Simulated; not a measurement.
# Run report: HF, geometry relaxation

- system: HF
- method: RKS PBE0-D4/def2-TZVP

Figures and captions count atoms from 1; the log counts them from 0 in places.

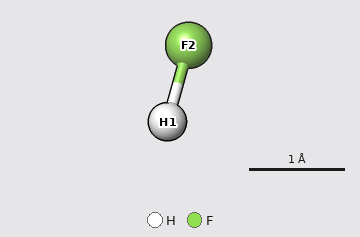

The starting structure (ball-and-stick view, seen at an oblique angle; atoms are numbered from 1 in the order of the input). Bond lengths as drawn: F–H 0.92 Å.

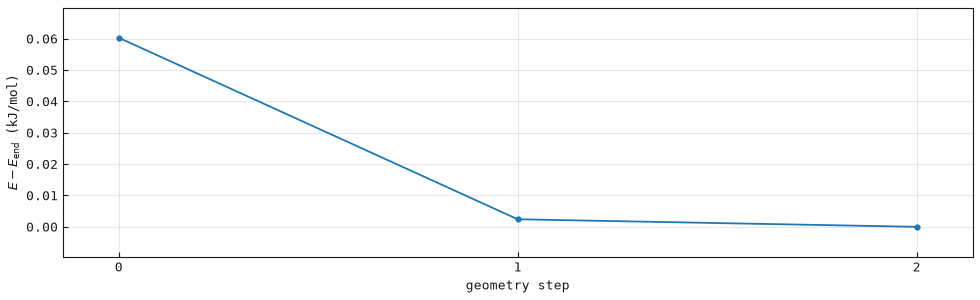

Progress of the relaxation, step by step (the first geometry is step 0 here and step 1 in the log). No atom moves by more than 0.005 Å after the best rigid fit. Among the contacts that change: H1–F2 0.925 → 0.920 Å. After 2 geometry steps the energy has fallen by 0.06 kJ/mol. Largest force component: 0.25 eV/Å at the start, 0.0006 eV/Å at the end. (Atoms are counted from 1 in the order of the input.)

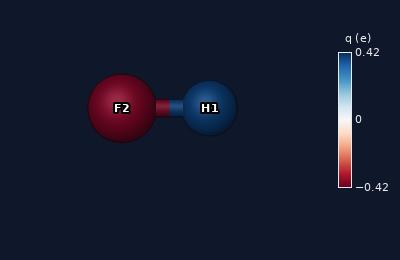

Mulliken charges, as the colour of each atom (ball-and-stick view, seen on its broad side; atoms are numbered from 1 in the order of the input). By element: H +0.40 and F −0.40 e.

These pictures come from the run below.

Input
```yaml
crystal:
  periodic: [false, false, false]
  atoms:
    - {symbol: H, position_ang: [-0.167808, -0.997670, 2.462395]}
    - {symbol: F, position_ang: [-0.012491, -1.837974, 2.815500]}
basis:
  gaussian: {orbitals: def2-TZVP}
hamiltonian: {xc: pbe0, dispersion: d4}
relax: {f_tol: 0.005, max_steps: 200}
```

Command:
```bash
dft run in.yaml --threads 8 --pin off --events-out ev --progress --plain --max-ram 19148MiB
```

The program's output
```
Functional definition: PBE0
  name "PBE0"
  cite "Adamo & Barone, J. Chem. Phys. 110, 6158 (1999) doi:10.1063/1.478522"
  cite "Perdew, Burke & Ernzerhof, Phys. Rev. Lett. 77, 3865 (1996) doi:10.1103/PhysRevLett.77.3865"
  parent pbe
  parameter a = 0.25
  parameter kappa = 0.804
  parameter beta = 0.06672455060314922
  exchange = (1 - a)*pbe_x(kappa = kappa, mu = beta*pi^2/3) + a*exact_x
  correlation = pbe_c(beta = beta)
200 factors; their error is unknown
mean field evaluation 1: about -2730.4216 eV, gradient 3.2e1 eV
mean field evaluation 2: about -2729.1514 eV, gradient 4.5e1 eV
mean field evaluation 4: about -2731.7884 eV, gradient 1.2e-1 eV
mean field evaluation 8: about -2731.8011 eV, gradient 1.2e-2 eV
mean field -2731.80107311 eV, -100.3918377554 hartree, gradient 6.9e-6 eV, S^2 0.000000; 0 other end points of the search recorded, 0 dependent functions left out
the calculation of the forces begins
reference -2731.80108161 eV, -100.3918380680 hartree; 5, 5 occupied and 32, 32 virtual orbitals, 200 factors
relax step   1: F+E_penalty+E_count = -2731.80258790 eV  Δ(F+E_penalty+E_count) = +0.000e0 eV  max|allowed force component| = 2.477e-1 eV/Å  Δτ_max = 0.0000 Å  (21 SCF iters, accepted)
these checks for a lower state are left out or cut short: starts, cluster_reference, orbital_swaps, neighbouring_geometries, increment
200 factors; their error is unknown
mean field evaluation 16: about -2731.7890 eV, gradient 1.7e-4 eV
mean field -2731.80167407 eV, -100.3918598405 hartree, gradient 2.5e-5 eV, S^2 0.000000; 0 other end points of the search recorded, 0 dependent functions left out
the calculation of the forces begins
reference -2731.80168252 eV, -100.3918601510 hartree; 5, 5 occupied and 32, 32 virtual orbitals, 200 factors
relax step   2: F+E_penalty+E_count = -2731.80318767 eV  Δ(F+E_penalty+E_count) = -5.998e-4 eV  max|allowed force component| = 5.055e-2 eV/Å  Δτ_max = 0.0018 Å  (25 SCF iters, accepted)
these checks for a lower state are left out or cut short: starts, cluster_reference, orbital_swaps, neighbouring_geometries, increment
200 factors; their error is unknown
mean field -2731.80169997 eV, -100.3918607921 hartree, gradient 2.5e-5 eV, S^2 0.000000; 0 other end points of the search recorded, 0 dependent functions left out
the calculation of the forces begins
reference -2731.80170840 eV, -100.3918611022 hartree; 5, 5 occupied and 32, 32 virtual orbitals, 200 factors
relax step   3: F+E_penalty+E_count = -2731.80321326 eV  Δ(F+E_penalty+E_count) = -2.559e-5 eV  max|allowed force component| = 5.987e-4 eV/Å  Δτ_max = 0.0005 Å  (25 SCF iters, accepted)
200 factors; their error is unknown
mean field evaluation 32: about -2731.7890 eV, gradient 2.0e-5 eV
mean field -2731.80169997 eV, -100.3918607921 hartree, gradient 2.5e-5 eV, S^2 0.000000; 1 other end points of the search recorded, 0 dependent functions left out
the calculation of the forces begins
reference -2731.80170840 eV, -100.3918611022 hartree; 5, 5 occupied and 32, 32 virtual orbitals, 200 factors
Total energy: -2731.80322169 eV, -100.3919167146 hartree
Atom 0 at    -0.167424    -0.999749     2.463269 Å, force    -0.000111     0.000599    -0.000252 eV/Å
Atom 1 at    -0.012875    -1.835895     2.814626 Å, force     0.000111    -0.000599     0.000252 eV/Å
Dipole moment:    -0.067330     0.364271    -0.153071 e Å
```

Trajectory as extended XYZ (Å, eV, eV/Å), 3 frames, from step=1 to step=3
```
2
Properties=species:S:1:pos:R:3:forces:R:3 step=1 energy=-2731.80259
H    -0.1678   -0.9977    2.4624    0.0458  -0.2477   0.1041
F    -0.0125   -1.8380    2.8155   -0.0458   0.2477  -0.1041
2
Properties=species:S:1:pos:R:3:forces:R:3 step=2 energy=-2731.80319
H    -0.1675   -0.9993    2.4631    0.0093  -0.0505   0.0212
F    -0.0128   -1.8363    2.8148   -0.0093   0.0505  -0.0212
2
Properties=species:S:1:pos:R:3:forces:R:3 step=3 energy=-2731.80321
H    -0.1674   -0.9997    2.4633   -0.0001   0.0006  -0.0003
F    -0.0129   -1.8359    2.8146    0.0001  -0.0006   0.0003
```

Results in brief

| quantity | value |
| --- | --- |
| outcome | converged |
| total energy | −2731.8032 eV |
| mean-field energy | −2731.8017 eV |
| dispersion energy | −0.0015 eV |
| SCF solution under orbital rotations | stable |
| largest force (length of the vector) at the end | 0.001 eV/Å |
| dipole moment | 1.93 D |
| hardware | 8 threads of Intel Xeon @ 2.50GHz, 180 GiB of memory available, shared host |
| wall time | 0.9 s (CPU time 2.8 s) |
| peak memory | 0.73 GiB |
